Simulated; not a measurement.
# LaCo₂As₂: which moments are parallel?

LaCo₂As₂, tetragonal, space group I4/mmm (No. 139). Collinear spins, PBEsol. Red arrows stand for moments up, blue ones for moments down; the arrows' direction in space is only a way to draw them. Other atoms are drawn small. Thin lines mark a cell that repeats in the calculation.

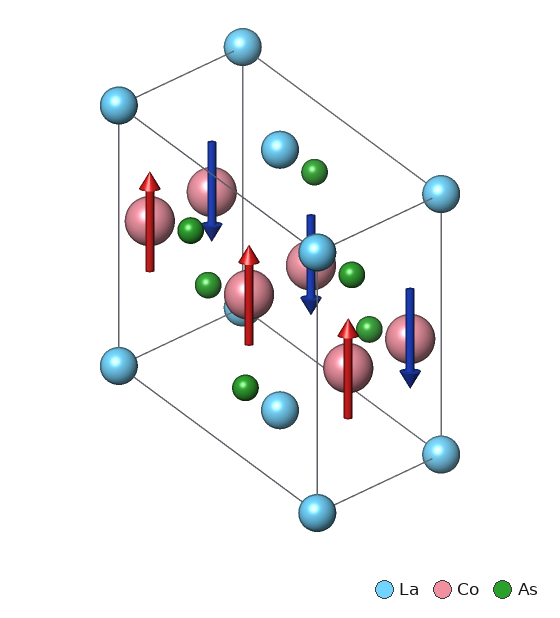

The Co atoms carry 0.54 μB each, as the program attributes them to the atoms. Counted once each, as many moments point up as down, so the order is antiferromagnetic; the picture shows some atoms more than once. Seen from any one Co atom, of the 4 Co at 2.86 Å, 2 are parallel and 2 antiparallel; all four Co at 4.04 Å are antiparallel; both Co at 5.26 Å are parallel. One run doesn't tell whether another order has a lower energy.

The run (SCF, PBEsol, spin-polarised, LaCo2As2, 10 atoms, k-mesh 14×14×7, cutoff 420 eV) took 2.2 min on 4 threads of Arm Neoverse V1, shared host.
